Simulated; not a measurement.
# S-phenylthianthrenium bistriflimide (C20H13F6NO4S4): a spread of methods and bases, part 2 of 2

Gaussian basis; the settings change from run to run. The steps go on from the part before.

## 4. B3LYP5/STO-3G

This run has atoms shaken by 0.15 Å.

Contents of in.yaml:

```yaml
crystal:
  periodic: [false, false, false]
  atoms:
    - {symbol: O, position_ang: [1.441951, -2.175762, -0.742918]}
    - {symbol: S, position_ang: [0.223944, -2.660856, -1.391755]}
    - {symbol: O, position_ang: [0.156865, -4.480217, -1.083401]}
    - {symbol: N, position_ang: [-0.914485, -1.929612, -0.331632]}
    - {symbol: S, position_ang: [-2.297191, -1.999240, -0.963245]}
    - {symbol: O, position_ang: [-2.766889, -2.502145, -2.103758]}
    - {symbol: O, position_ang: [-3.140647, -0.854844, -0.245139]}
    - {symbol: C, position_ang: [-2.957610, -3.368558, 0.274551]}
    - {symbol: F, position_ang: [-2.183262, -3.507588, 1.441663]}
    - {symbol: F, position_ang: [-2.749613, -4.457911, -0.290057]}
    - {symbol: F, position_ang: [-4.251539, -3.344423, 0.336250]}
    - {symbol: C, position_ang: [0.411256, -2.647445, -3.368395]}
    - {symbol: F, position_ang: [1.288333, -2.702872, -3.509877]}
    - {symbol: F, position_ang: [-0.533872, -3.558093, -3.849719]}
    - {symbol: F, position_ang: [-0.285592, -1.580567, -3.322818]}
    - {symbol: C, position_ang: [-2.821500, 1.144392, 3.122664]}
    - {symbol: C, position_ang: [-1.900363, 2.030238, 2.086291]}
    - {symbol: C, position_ang: [-1.006069, 1.812975, 1.781537]}
    - {symbol: C, position_ang: [-0.572002, 0.461279, 1.571926]}
    - {symbol: S, position_ang: [0.900877, -0.232448, 0.481328]}
    - {symbol: C, position_ang: [2.070418, 0.756863, 1.174633]}
    - {symbol: C, position_ang: [2.083874, 1.644967, 2.715303]}
    - {symbol: C, position_ang: [3.226317, 2.211994, 3.233716]}
    - {symbol: C, position_ang: [4.491288, 2.416281, 2.142864]}
    - {symbol: C, position_ang: [3.980199, 1.822359, 1.018083]}
    - {symbol: C, position_ang: [3.033272, 1.155396, 0.467314]}
    - {symbol: S, position_ang: [3.138374, 0.635746, -1.205016]}
    - {symbol: C, position_ang: [1.816517, 0.841817, -2.006306]}
    - {symbol: C, position_ang: [1.554515, 1.418669, -2.980191]}
    - {symbol: C, position_ang: [0.419843, 1.806104, -3.640724]}
    - {symbol: C, position_ang: [-0.862888, 1.511747, -3.084138]}
    - {symbol: C, position_ang: [-0.548701, 0.972600, -1.557315]}
    - {symbol: C, position_ang: [0.587544, 0.695537, -0.924383]}
    - {symbol: C, position_ang: [-1.185772, -0.625560, 2.196332]}
    - {symbol: C, position_ang: [-2.560157, -0.185545, 2.751137]}
    - {symbol: H, position_ang: [-3.935304, 1.442473, 3.357918]}
    - {symbol: H, position_ang: [-2.692781, 2.933960, 2.275866]}
    - {symbol: H, position_ang: [-0.526889, 2.525688, 0.926476]}
    - {symbol: H, position_ang: [1.438635, 1.604537, 3.278799]}
    - {symbol: H, position_ang: [3.270336, 2.433561, 4.009943]}
    - {symbol: H, position_ang: [4.919306, 2.862861, 2.868247]}
    - {symbol: H, position_ang: [4.838322, 2.037602, 0.592764]}
    - {symbol: H, position_ang: [2.512242, 1.878633, -3.632831]}
    - {symbol: H, position_ang: [0.337899, 2.304485, -4.672458]}
    - {symbol: H, position_ang: [-1.902109, 1.745361, -3.228897]}
    - {symbol: H, position_ang: [-1.652081, 0.659421, -0.773182]}
    - {symbol: H, position_ang: [-0.943302, -1.488494, 1.792580]}
    - {symbol: H, position_ang: [-2.686161, -1.019271, 3.556625]}
basis:
  gaussian: {orbitals: STO-3G}
hamiltonian: {xc: {name: B3LYP5}}
output: {forces: true}
```

Started as:

```bash
> dft run in.yaml --threads 2 --pin off --events-out ev --progress --plain --max-ram 32768MiB --backend cuda --devices 0, --max-vram 18GiB
```

What it wrote:

```text
Functional definition: B3LYP5
  name "B3LYP5"
  cite "Stephens, Devlin, Chabalowski & Frisch, J. Phys. Chem. 98, 11623 (1994) doi:10.1021/j100096a001"
  cite "Becke, Phys. Rev. A 38, 3098 (1988) doi:10.1103/PhysRevA.38.3098"
  cite "Lee, Yang & Parr, Phys. Rev. B 37, 785 (1988) doi:10.1103/PhysRevB.37.785"
  cite "Vosko, Wilk & Nusair, Can. J. Phys. 58, 1200 (1980) doi:10.1139/p80-159"
  parameter a0 = 0.2
  parameter ax = 0.72
  parameter ac = 0.81
  exchange = (1 - a0 - ax)*slater_x + ax*b88_x + a0*exact_x
  correlation = (1 - ac)*vwn5_c + ac*lyp_c
2880 factors; integrals over basis functions are off by at most 4.8e-5 eV
mean field evaluation 1: about -89011.0033 eV, gradient 1.0e2 eV
mean field evaluation 2: about -88428.6938 eV, gradient 2.8e2 eV
mean field evaluation 4: about -88863.3407 eV, gradient 1.4e2 eV
mean field evaluation 8: about -89043.3059 eV, gradient 4.3e1 eV
mean field evaluation 16: about -89051.0335 eV, gradient 1.0e-3 eV
mean field evaluation 32: about -89009.7656 eV, gradient 7.8e1 eV
mean field evaluation 64: about -89050.7707 eV, gradient 3.8e0 eV
mean field evaluation 96: about -89049.6439 eV, gradient 9.9e0 eV
mean field -89051.03352792 eV, -3272.5651211925 hartree, gradient 8.7e-6 eV, S^2 0.000000; 10 other end points of the search recorded, 0 dependent functions left out
the calculation of the forces begins
reference -89051.03395557 eV, -3272.5651369083 hartree; 145, 145 occupied and 59, 59 virtual orbitals, 2880 factors
Total energy: -89051.03395557 eV, -3272.5651369083 hartree
Atom 0 at     1.441951    -2.175762    -0.742918 Å, force    10.558265     3.640135     3.520011 eV/Å
Atom 1 at     0.223944    -2.660856    -1.391755 Å, force    -5.360313   -11.713423     1.238099 eV/Å
Atom 2 at     0.156865    -4.480217    -1.083401 Å, force    -0.162697     2.540929    -0.626206 eV/Å
Atom 3 at    -0.914485    -1.929612    -0.331632 Å, force     8.315312     2.612126     4.269764 eV/Å
Atom 4 at    -2.297191    -1.999240    -0.963245 Å, force    -3.031471     8.361820    17.216123 eV/Å
Atom 5 at    -2.766889    -2.502145    -2.103758 Å, force    -7.301072    -9.091043   -22.323184 eV/Å
Atom 6 at    -3.140647    -0.854844    -0.245139 Å, force    -0.822740     4.191169     0.687209 eV/Å
Atom 7 at    -2.957610    -3.368558     0.274551 Å, force     3.309193     4.108204     3.546016 eV/Å
Atom 8 at    -2.183262    -3.507588     1.441663 Å, force    -0.296790     1.308029     1.837743 eV/Å
Atom 9 at    -2.749613    -4.457911    -0.290057 Å, force     2.907047   -10.682780    -6.174304 eV/Å
Atom 10 at    -4.251539    -3.344423     0.336250 Å, force    -7.140972     1.863484     2.312475 eV/Å
Atom 11 at     0.411256    -2.647445    -3.368395 Å, force  -106.422937     1.497707    19.001428 eV/Å
Atom 12 at     1.288333    -2.702872    -3.509877 Å, force   111.227483    -7.299414   -20.938053 eV/Å
Atom 13 at    -0.533872    -3.558093    -3.849719 Å, force    -0.043702    -2.145096    -1.342504 eV/Å
Atom 14 at    -0.285592    -1.580567    -3.322818 Å, force    -4.812981    10.400923    -3.273505 eV/Å
Atom 15 at    -2.821500     1.144392     3.122664 Å, force    -0.267228    -1.548062    -4.592451 eV/Å
Atom 16 at    -1.900363     2.030238     2.086291 Å, force   -74.698988    19.752743    31.321858 eV/Å
Atom 17 at    -1.006069     1.812975     1.781537 Å, force    67.588551   -12.949351   -30.315668 eV/Å
Atom 18 at    -0.572002     0.461279     1.571926 Å, force     1.548842    -5.029368     1.889888 eV/Å
Atom 19 at     0.900877    -0.232448     0.481328 Å, force    -4.482740    -3.102799     3.077743 eV/Å
Atom 20 at     2.070418     0.756863     1.174633 Å, force    -3.740549     4.396914    11.374335 eV/Å
Atom 21 at     2.083874     1.644967     2.715303 Å, force    15.606604    -1.632207   -14.310690 eV/Å
Atom 22 at     3.226317     2.211994     3.233716 Å, force    -1.006697    -8.509959   -30.531917 eV/Å
Atom 23 at     4.491288     2.416281     2.142864 Å, force   -13.828428    -6.133649     1.821486 eV/Å
Atom 24 at     3.980199     1.822359     1.018083 Å, force     9.603791     6.467689     4.614596 eV/Å
Atom 25 at     3.033272     1.155396     0.467314 Å, force    -1.511960    -2.084152    -5.965517 eV/Å
Atom 26 at     3.138374     0.635746    -1.205016 Å, force    12.722559    -2.579401     0.930974 eV/Å
Atom 27 at     1.816517     0.841817    -2.006306 Å, force    -6.296689    -7.445628    19.338903 eV/Å
Atom 28 at     1.554515     1.418669    -2.980191 Å, force     3.162388    11.398389   -20.562405 eV/Å
Atom 29 at     0.419843     1.806104    -3.640724 Å, force    -8.285677     1.022232    -3.053924 eV/Å
Atom 30 at    -0.862888     1.511747    -3.084138 Å, force     5.822946    -1.392479     5.823790 eV/Å
Atom 31 at    -0.548701     0.972600    -1.557315 Å, force    -8.919683    -0.189511     0.621166 eV/Å
Atom 32 at     0.587544     0.695537    -0.924383 Å, force     2.316296     1.249253    -7.819583 eV/Å
Atom 33 at    -1.185772    -0.625560     2.196332 Å, force    -3.219067    10.350968    -0.166218 eV/Å
Atom 34 at    -2.560157    -0.185545     2.751137 Å, force     3.201344    -3.399681     5.281277 eV/Å
Atom 35 at    -3.935304     1.442473     3.357918 Å, force     2.592911    -0.167816     0.068765 eV/Å
Atom 36 at    -2.692781     2.933960     2.275866 Å, force     3.497575    -0.991549    -2.216122 eV/Å
Atom 37 at    -0.526889     2.525688     0.926476 Å, force     0.111259    -1.251602     2.357507 eV/Å
Atom 38 at     1.438635     1.604537     3.278799 Å, force   -15.731713    -1.801302    12.188785 eV/Å
Atom 39 at     3.270336     2.433561     4.009943 Å, force     1.471443     8.182808    26.451083 eV/Å
Atom 40 at     4.919306     2.862861     2.868247 Å, force     7.025535     4.588665     4.080306 eV/Å
Atom 41 at     4.838322     2.037602     0.592764 Å, force     4.949449     0.221643    -6.759390 eV/Å
Atom 42 at     2.512242     1.878633    -3.632831 Å, force    -2.480858    -1.715203     1.911499 eV/Å
Atom 43 at     0.337899     2.304485    -4.672458 Å, force     1.159921    -0.680605     1.511241 eV/Å
Atom 44 at    -1.902109     1.745361    -3.228897 Å, force    -0.777706     0.337888    -0.988566 eV/Å
Atom 45 at    -1.652081     0.659421    -0.773182 Å, force     2.927678     0.689875    -2.927563 eV/Å
Atom 46 at    -0.943302    -1.488494     1.792580 Å, force     1.049381    -6.649366    -1.720777 eV/Å
Atom 47 at    -2.686161    -1.019271     3.556625 Å, force    -2.032113     1.001854    -1.685523 eV/Å
Dipole moment:     1.265000     1.452564    -0.610732 e Å
```

It took 20 s on 1 × H100 (card shared with other runs) with 2 threads of AMD EPYC 7R13, shared host; peak host memory 1.6 GiB.

Largest force 113.416 eV/Å, dipole 9.71 D.

## 5. RPBE/def2-SVP

Options: atoms shaken by 0.15 Å, density fitting with def2-universal-jkfit, D3(BJ) dispersion, the search for lower states set to off.

Contents of in.yaml:

```yaml
crystal:
  periodic: [false, false, false]
  atoms:
    - {symbol: O, position_ang: [1.443184, -2.504078, -0.893183]}
    - {symbol: S, position_ang: [0.425393, -2.944202, -1.136954]}
    - {symbol: O, position_ang: [0.135797, -4.147049, -0.813962]}
    - {symbol: N, position_ang: [-0.800774, -2.012377, -0.485715]}
    - {symbol: S, position_ang: [-2.311342, -2.227831, -0.932217]}
    - {symbol: O, position_ang: [-2.723136, -2.422506, -2.231730]}
    - {symbol: O, position_ang: [-3.217172, -0.815681, -0.166485]}
    - {symbol: C, position_ang: [-2.653998, -3.452607, 0.245027]}
    - {symbol: F, position_ang: [-2.373925, -3.246157, 1.318175]}
    - {symbol: F, position_ang: [-2.570679, -4.429636, -0.419342]}
    - {symbol: F, position_ang: [-4.363430, -2.942293, 0.617071]}
    - {symbol: C, position_ang: [0.148256, -2.491787, -3.134390]}
    - {symbol: F, position_ang: [1.475879, -2.687496, -3.544029]}
    - {symbol: F, position_ang: [-0.560600, -3.362647, -3.991657]}
    - {symbol: F, position_ang: [-0.367049, -1.653608, -3.658254]}
    - {symbol: C, position_ang: [-2.902440, 1.047009, 2.876391]}
    - {symbol: C, position_ang: [-2.047033, 2.219451, 2.299242]}
    - {symbol: C, position_ang: [-1.229347, 1.760288, 1.930034]}
    - {symbol: C, position_ang: [-0.596071, 0.286897, 1.682588]}
    - {symbol: S, position_ang: [0.559195, 0.065002, 0.495079]}
    - {symbol: C, position_ang: [2.124302, 1.191708, 1.202995]}
    - {symbol: C, position_ang: [2.190595, 1.557658, 2.690106]}
    - {symbol: C, position_ang: [3.157520, 2.280222, 3.151143]}
    - {symbol: C, position_ang: [4.271219, 2.217524, 2.359719]}
    - {symbol: C, position_ang: [4.308381, 1.840467, 1.068321]}
    - {symbol: C, position_ang: [3.154218, 1.271051, 0.591322]}
    - {symbol: S, position_ang: [3.499839, 0.686258, -1.280583]}
    - {symbol: C, position_ang: [1.679286, 0.890478, -2.034806]}
    - {symbol: C, position_ang: [1.554996, 1.507930, -2.730383]}
    - {symbol: C, position_ang: [0.242119, 1.680880, -3.504948]}
    - {symbol: C, position_ang: [-0.773216, 1.458632, -2.835316]}
    - {symbol: C, position_ang: [-0.660508, 1.095841, -1.527814]}
    - {symbol: C, position_ang: [0.714199, 0.808563, -1.130519]}
    - {symbol: C, position_ang: [-1.381437, -0.557140, 2.092739]}
    - {symbol: C, position_ang: [-2.352082, -0.448280, 2.837676]}
    - {symbol: H, position_ang: [-3.723446, 1.197330, 3.629403]}
    - {symbol: H, position_ang: [-2.403058, 3.371858, 2.283840]}
    - {symbol: H, position_ang: [-0.488389, 2.726615, 1.053944]}
    - {symbol: H, position_ang: [1.052428, 1.414231, 3.044250]}
    - {symbol: H, position_ang: [3.107944, 2.642377, 4.285128]}
    - {symbol: H, position_ang: [5.354153, 2.587508, 2.752995]}
    - {symbol: H, position_ang: [5.155437, 1.803368, 0.407195]}
    - {symbol: H, position_ang: [2.599459, 1.696507, -3.523222]}
    - {symbol: H, position_ang: [0.196354, 2.042760, -4.788176]}
    - {symbol: H, position_ang: [-1.960836, 1.776791, -3.329231]}
    - {symbol: H, position_ang: [-1.445239, 0.618387, -1.153987]}
    - {symbol: H, position_ang: [-0.847045, -1.800388, 2.167150]}
    - {symbol: H, position_ang: [-2.474868, -0.971077, 3.698480]}
basis:
  gaussian: {orbitals: def2-SVP, fitting: {mean_field: def2-universal-jkfit}}
hamiltonian: {xc: {name: RPBE}, dispersion: d3bj}
scf: {lower_state_search: off}
```

Launched as before.

What it wrote:

```text
Functional definition: RPBE
  name "RPBE"
  cite "Hammer, Hansen & Nørskov, Phys. Rev. B 59, 7413 (1999) doi:10.1103/PhysRevB.59.7413"
  cite "Perdew, Burke & Ernzerhof, Phys. Rev. Lett. 77, 3865 (1996) doi:10.1103/PhysRevLett.77.3865"
  parameter kappa = 0.804
  parameter beta = 0.06672455060314922
  exchange = rpbe_x(kappa = kappa, mu = beta*pi^2/3)
  correlation = pbe_c(beta = beta)
these checks for a lower state are left out or cut short: stability, starts, cluster_reference, orbital_swaps, neighbouring_geometries, increment
3093 factors; integrals over basis functions are off by at most 3.1e-1 eV
mean field evaluation 1: about -90021.9937 eV, gradient 2.2e2 eV
mean field evaluation 2: about -85704.5173 eV, gradient 1.0e3 eV
mean field evaluation 4: about -88462.0600 eV, gradient 5.2e2 eV
mean field evaluation 8: about -90150.3903 eV, gradient 3.3e1 eV
mean field evaluation 16: about -90157.3094 eV, gradient 2.4e-6 eV
mean field -90157.30938920 eV, -3313.2200092339 hartree, gradient 2.4e-6 eV, S^2 0.000000; 0 other end points of the search recorded, 0 dependent functions left out
reference -90157.30945193 eV, -3313.2200115393 hartree; 145, 145 occupied and 426, 426 virtual orbitals, 3093 factors
Total energy: -90167.51048853 eV, -3313.5948927197 hartree
Checks for a lower state left out: stability, starts, cluster_reference, orbital_swaps, neighbouring_geometries, increment
```

It took 9 s on 1 × H100 (card shared with other runs) with 2 threads of AMD EPYC 7R13, shared host.

## 6. The runs in one table

```
            level  charge  multiplicity  geometry  functions  energy (eV)  time
   wPBEh/def2-SVP       0             1    shaken        571   -90157.290  14 s
rPW86-PBE/cc-pVDZ       0             1   relaxed        571   -90369.650  18 s
    B3LYP5/STO-3G       0             1    shaken        204   -89051.034  20 s
    RPBE/def2-SVP       0             1    shaken        571   -90167.510   9 s
```

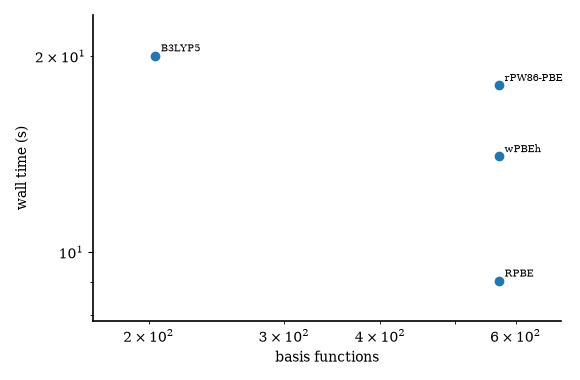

Wall time against the number of basis functions (shared host).

## 7. Outcome

This closing draws on all 2 parts.

| quantity | value |
| --- | --- |
| runs | 4 |
| quickest | RPBE/def2-SVP, 9 s |
| slowest | B3LYP5/STO-3G, 20 s |

The runs differ in state or geometry as well as level, so their energies can't be set against each other. Run time spans a factor of 2, from RPBE/def2-SVP to B3LYP5/STO-3G. The jobs differ in tasks and options as well as level. At the PBE-D4/def2-SVP geometry and in the same state, runs without warnings or point charges leave forces up to 1.42 eV/Å (rPW86-PBE/cc-pVDZ), against 113.4 eV/Å where the atoms were moved.
